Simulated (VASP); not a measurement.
# ZrSe₂: electron bands, by element

ZrSe₂ in the trigonal space group P3̄m1; a = 3.766 Å and c = 6.150 Å. Computed with LDA in VASP (a plane-wave cutoff of 350 eV and 6 × 6 × 4 k-points). The size of the dots shows how much of each state lies on each element, as shares of the weight projected on atoms.

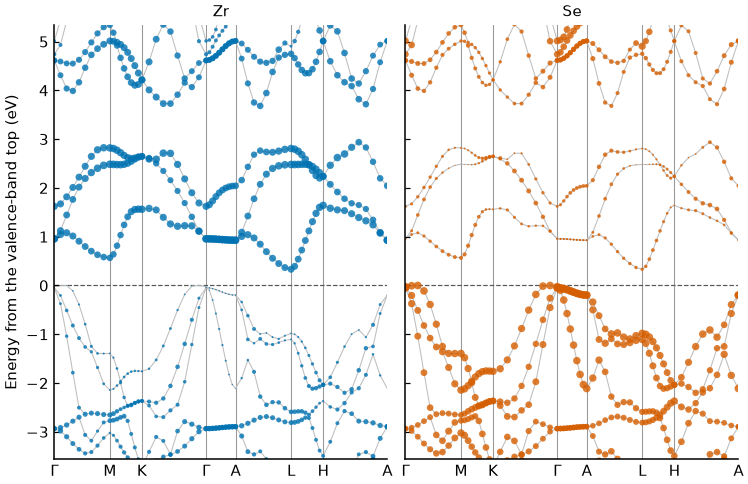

At the valence-band top, between Γ and M (about 22 % of the way from Γ), 98 % of the weight lies on Se and 2 % on Zr. At the conduction-band bottom, at L, 81 % of the weight lies on Zr and 19 % on Se. On the lines shown, the highest filled state is between Γ and M (about 22 % of the way from Γ), the lowest empty one at L. That makes an indirect gap of 0.33 eV. Vertical transitions start at 0.98 eV, at Γ. Another maximum, between Γ and K (about 11 % of the way from Γ), lies only 1 meV lower. Gaps from LDA tend to fall short of measured ones, often by a third or more. Spin–orbit coupling isn't included.

The run (VASP, SCF and bands, LDA, ZrSe2, 3 atoms, k-mesh 6×6×4, cutoff 350 eV) took 22 s on 4 MPI ranks of AMD EPYC 7R43 (Zen 3), shared host.
